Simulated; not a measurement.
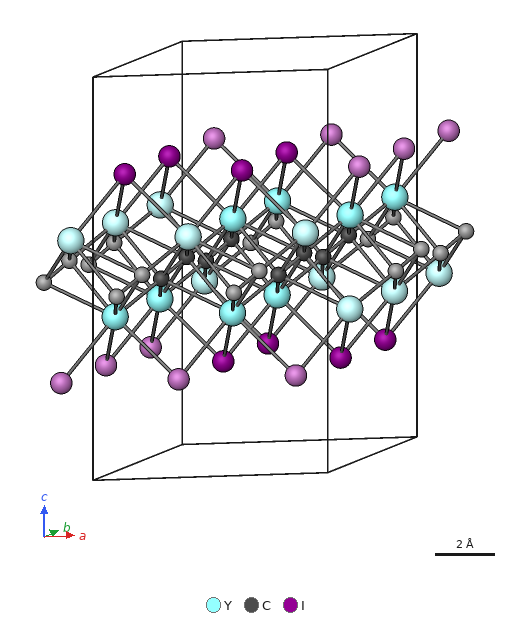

Figure 1. The input geometry (ball-and-stick view of the 2 × 2 repeat of the cell, with the vacuum cut short, seen slightly off an axis; neighbours outside the cell are drawn fainter). Near neighbours in the crystal (not all of them lie inside the picture): Y has 5 C at 2.32 to 2.71 Å and 3 I at 3.06 to 3.14 Å; C has 1 C at 1.30 Å and 5 Y at 2.32 to 2.71 Å; I has 3 Y at 3.06 to 3.14 Å.

YCI: single-point calculation

- system: YCI (slab, 6 atoms in the cell)
- method: DFT PBE, scalar-relativistic, plane waves, PAW; levels and slopes on a dense k mesh at the converged density, no spin polarisation

The structure derives from an entry of the Crystallography Open Database. Figures and captions count atoms from 1; the log counts them from 0 in places.

The input:
```yaml
crystal:
  lattice:
    - [3.587, -1.933, 0.0]
    - [3.587, 1.933, 0.0]
    - [0.0, 0.0, 19.91253722]
  atoms:
    - { symbol: "Y", position: [0.86326142, 0.86326142, 0.57101642] }
    - { symbol: "Y", position: [0.13673858, 0.13673858, 0.42898358] }
    - { symbol: C, position: [0.57864882, 0.57864882, 0.51597869] }
    - { symbol: C, position: [0.42135118, 0.42135118, 0.48402131] }
    - { symbol: I, position: [0.80421988, 0.80421988, 0.32642751] }
    - { symbol: I, position: [0.19578012, 0.19578012, 0.67357249] }
basis:
  ecutwfc: 420
kpoints:
  mp_grid: { grid: [20, 20, 1] }
hamiltonian:
  xc: pbe
scf:
  occupations: { method: gaussian, width: 0.05 }
output:
  forces: true
  eigenvalues: true
  eigenstates:
    nscf_kmesh: { grid: [30, 30, 1] }
    top_band: c6
    de_dk: true
    localisation: true
checkpoint:
  write: ck
  compress: false
  write_wavefunctions: false
  write_every: 100000
```

Run as:
```bash
dft run input.yaml --threads 2 --pin off --max-ram 5120MiB --backend cpu --events-out ev --progress --plain --runs-dir out
```

The program's output:
```
Engine: dft, aarch64-unknown-linux-gnu
Pseudopotentials: kind: paw
Pseudopotential: Y, paw, valence charge 11, recommended cutoff 420 eV (normal), Y.paw
Pseudopotential: C, paw, valence charge 4, recommended cutoff 420 eV (normal), C.paw
Pseudopotential: I, paw, valence charge 17, recommended cutoff 420 eV (normal), I.paw
Functional definition: PBE
  parameter kappa = 0.804
  parameter beta = 0.06672455060314922
  exchange = pbe_x(kappa = kappa, mu = beta*pi^2/3)
  correlation = pbe_c(beta = beta)
Crystal: 6 atoms, lattice volume = 276.134 Å³
Basis set: ecut = 420 eV, 5411 PW (Γ), exchange–correlation on 60×60×270 points (8 copies of the dense FFT grid, shifted against one another)
Bands: 39, of which v1, the nominal top of the filled ones, is band 32 counted from 1 (31 counted from 0)
Symmetry: 4 space group operations
Space group: C2/m (ITA 12), of the structure as read, at distance tolerance 6.5e-5 Å
k-points: 111 of 400
Non-local potential: Y, projectors of the file, l = 0: 3, l = 1: 2, l = 2: 2, l = 3: 1
Non-local potential: C, projectors of the file, l = 0: 2, l = 1: 2, l = 2: 1
Non-local potential: I, projectors of the file, l = 0: 2, l = 1: 2, l = 2: 2, l = 3: 2
PAW form: soft (Blöchl's): semilocal exchange-correlation on the pseudo side does not see the compensation charge
PAW one-centre angular grid: Y, 590 points (default); XC on 64 Gauss nodes
PAW one-centre angular grid: C, 110 points (default); XC on 64 Gauss nodes
PAW one-centre angular grid: I, 590 points (default); XC on 64 Gauss nodes
Initial density: superposition of atomic densities (neutral atoms: chi_scale 0, normalization atom), corrected by the library's trained network
Initial wavefunctions: pseudopotential atomic-orbital guess
Functional: x = pbe(κ = 0.804, μ = 0.2195149727645171), c = pbe(β = 0.06672455060314922)
SCF iter   1: F=—  HF=-23230.240046 eV  |F-HF|=—  |Δ(HF+E_count)|=         —  Δρ=1.34e-3  dr2=9.39e-3  ethr=1.77e-3  ⟨swp⟩=7.6  Hψ=20087  notcnv=0  defer=13
preconditioner: auto → LDOS  [metal: Δε(μ)=0.012 eV  Ē_g=8.732 eV  σ=0.050 eV  W_gap=0.13  n_scr=54 (ndim 8)  ℏωp=11.8 eV  f_vac=0.487  D(μ)=2.18/eV (n_scr^D=6)  β→1.0]
SCF iter   2: F=—  HF=-23230.246217 eV  |F-HF|=—  |Δ(HF+E_count)|=   6.17e-3  Δρ=7.64e-4  dr2=4.01e-3  ethr=1.47e-5  ⟨swp⟩=2.9  Hψ=9678  notcnv=0  defer=229
SCF iter   3: F=—  HF=-23230.245238 eV  |F-HF|=—  |Δ(HF+E_count)|=   9.80e-4  Δρ=3.55e-4  dr2=1.03e-3  ethr=6.27e-6  ⟨swp⟩=2.0  Hψ=7644  notcnv=0  defer=229
SCF iter   4: F=—  HF=-23230.245083 eV  |F-HF|=—  |Δ(HF+E_count)|=   1.54e-4  Δρ=1.04e-4  dr2=3.94e-5  ethr=1.60e-6  ⟨swp⟩=2.0  Hψ=7614  notcnv=0  defer=229
SCF iter   5: F=—  HF=-23230.245049 eV  |F-HF|=—  |Δ(HF+E_count)|=   3.42e-5  Δρ=3.24e-5  dr2=4.08e-6  ethr=6.16e-8  ⟨swp⟩=2.0  Hψ=7646  notcnv=0  defer=229
SCF iter   6: F=—  HF=-23230.245137 eV  |F-HF|=—  |Δ(HF+E_count)|=   8.73e-5  Δρ=1.05e-5  dr2=4.63e-7  ethr=6.37e-9  ⟨swp⟩=2.4  Hψ=6595  notcnv=0  defer=227
SCF iter   7: F=—  HF=-23230.245137 eV  |F-HF|=—  |Δ(HF+E_count)|=   1.62e-7  Δρ=3.25e-6  dr2=3.44e-8  ethr=7.24e-10  ⟨swp⟩=2.0  Hψ=7658  notcnv=0  defer=226
SCF iter   8: F=—  HF=-23230.245137 eV  |F-HF|=—  |Δ(HF+E_count)|=   4.23e-9  Δρ=1.11e-6  dr2=3.64e-9  ethr=5.37e-11  ⟨swp⟩=2.3  Hψ=7717  notcnv=0  defer=226
SCF iter   9: F=—  HF=-23230.245137 eV  |F-HF|=—  |Δ(HF+E_count)|=   1.82e-9  Δρ=3.09e-7  dr2=2.60e-10  ethr=5.68e-12  ⟨swp⟩=2.1  Hψ=7674  notcnv=0  defer=226
SCF iter  10: F=—  HF=-23230.245137 eV  |F-HF|=—  |Δ(HF+E_count)|=  1.82e-10  Δρ=9.36e-8  dr2=2.25e-11  ethr=1.00e-12  ⟨swp⟩=2.1  Hψ=5758  notcnv=0  defer=225
SCF iter  11: F=-23230.245137 eV  HF=-23230.245137 eV  |F-HF|=7.28e-12  |Δ(HF+E_count)|=  5.82e-11  Δρ=2.48e-8  dr2=1.62e-12  ethr=1.00e-12  ⟨swp⟩=15.3  Hψ=22762  notcnv=0
SCF 1 converged in 11 iterations: F = -23230.245137 eV  dr2 = 1.62e-12
  greatest PAW one-centre occupation: 0.999 electrons in one spin orbital (limit 2), on the I atom at site 5 (counted from 0), in its partial waves of l = 2
```

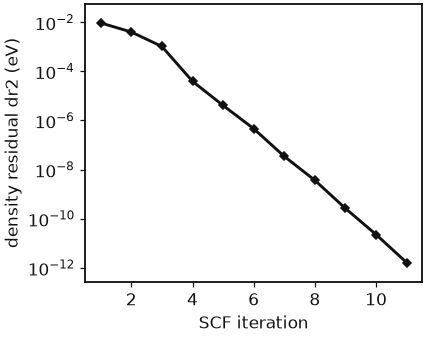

Figure 2. Convergence of the self-consistent field: density residual dr2 against the SCF iteration. The residual falls at every step.

```
NSCF: frozen V_eff on 241 k-points
SCF converged after 11 iterations
Free energy (F): -23230.245137 eV
Harris-Foulkes:  -23230.245137 eV  (|F-HF|=7.28e-12)
Internal energy: -23230.242372 eV  (E = F + TS)
E sigma→0 (E₀):  -23230.243754 eV
Entropy (-TS):   -0.002765 eV (-0.461 meV/atom)
Fermi energy:    2.994125 eV
--- Per-component energies (eV) ---
  E_band       = -1336.359923
  E_kinetic    = 1169.034817
  E_local      = -29951.320977  (includes V_loc(G=0)·N_el)
  E_nonlocal   = -25.984115
  E_hartree    = 14601.744976
  E_xc         = -701.661504
  E_vxc        = -778.086267  (∫ρ·V_xc dr)
  E_paw        = -15481.939797  (= ΣΔE_a)
  E_vpaw       = -953.493301  (= ΣTr[D̂ρ^β])
  E_aug_tail   = 0.000011  (compensation charges beyond the density's cutoff)
  E_ewald      = 7159.884218
  E_smearing   = -0.002765  (= −TS)
  E_closure    = 0.000000  (closes the sum)
  Σ components = -23230.245137   (vs F -23230.245137, Δ=0.00e0)
--- Forces (eV/Å), atoms counted from 1 ---
  atom   1  Y      0.20087642     0.00000000    -0.47696465
  atom   2  Y     -0.20087642     0.00000000     0.47696465
  atom   3  C      1.24411086     0.00000000     0.81807998
  atom   4  C     -1.24411086     0.00000000    -0.81807998
  atom   5  I     -0.05107930     0.00000000    -0.41368171
  atom   6  I      0.05107930     0.00000000     0.41368171
  max |Σ_I F_I| component: 1.11e-16 eV/Å
--- Band table (eV; the first three rows and the last of 111) ---
  k-point 0: bands = ["-42.6860", "-42.6860", "-42.6848", "-42.6848", "-42.6786", "-42.6786", "-42.6651", "-42.6651", "-42.6614", "-42.6614", "-39.7936", "-39.7612", "-20.1136", "-19.7840", "-19.7769", "-19.7767", "-19.7445", "-19.6700", "-12.1940", "-10.7702", "-10.7083", "-3.7834", "-2.3056", "-2.2751", "-1.7212", "-0.5490", "-0.3683", "0.7309", "0.8067", "0.9446", "1.2032", "2.6147", "2.9832", "3.7943", "4.8058", "5.5214", "5.5953", "5.8268", "6.1053"]
  k-point 1: bands = ["-42.6860", "-42.6860", "-42.6848", "-42.6848", "-42.6786", "-42.6786", "-42.6650", "-42.6650", "-42.6614", "-42.6614", "-39.7931", "-39.7609", "-20.1115", "-19.7912", "-19.7835", "-19.7770", "-19.7430", "-19.6714", "-12.1852", "-10.7578", "-10.7004", "-3.7734", "-2.3995", "-2.1846", "-1.6944", "-0.5524", "-0.3802", "0.6855", "0.7772", "0.8707", "1.0853", "2.5929", "2.9838", "3.8359", "4.8930", "5.5185", "5.6276", "5.7963", "6.0408"]
  k-point 2: bands = ["-42.6860", "-42.6860", "-42.6849", "-42.6849", "-42.6786", "-42.6786", "-42.6649", "-42.6649", "-42.6614", "-42.6614", "-39.7916", "-39.7602", "-20.1055", "-19.8145", "-19.7961", "-19.7798", "-19.7408", "-19.6755", "-12.1605", "-10.7215", "-10.6763", "-3.7487", "-2.4869", "-2.1011", "-1.6190", "-0.5678", "-0.4130", "0.5188", "0.6181", "0.7409", "0.8373", "2.4850", "3.0351", "3.9483", "5.0820", "5.5090", "5.6929", "5.8412", "6.0805"]
  k-point 110: bands = ["-42.6862", "-42.6862", "-42.6847", "-42.6847", "-42.6783", "-42.6783", "-42.6651", "-42.6651", "-42.6605", "-42.6605", "-39.7705", "-39.7634", "-20.1307", "-19.9274", "-19.8523", "-19.8260", "-19.7701", "-19.7371", "-11.9773", "-10.3261", "-10.3156", "-4.1911", "-2.5226", "-1.9810", "-1.8339", "-1.4305", "-0.7546", "-0.5720", "-0.0719", "0.4588", "0.5422", "2.4683", "4.8870", "4.9976", "5.9546", "5.9648", "6.2754", "6.6340", "6.7763"]
```

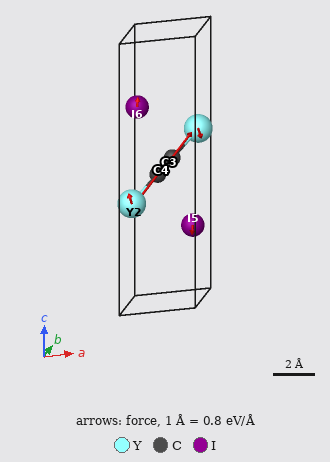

Figure 3. Forces on the atoms as red arrows (ball-and-stick view of the cell of the calculation, with the vacuum cut short, seen slightly off an axis; atoms are numbered from 1 in the order of the input). The largest act on C3, C4 (1.49 eV/Å); Y1, Y2 (0.52 eV/Å). The geometry is not a stationary point of this energy.

Summary:

```tsv
quantity	value
outcome	converged
electrons treated	64
free energy	−23230.2451 eV
Fermi energy	2.994 eV
largest force (length of the vector)	1.489 eV/Å
hardware	2 threads of Arm Neoverse V1, 24 GiB of memory available, shared host
wall time	1.8 min (CPU time 3.5 min)
peak memory	1.4 GiB
```
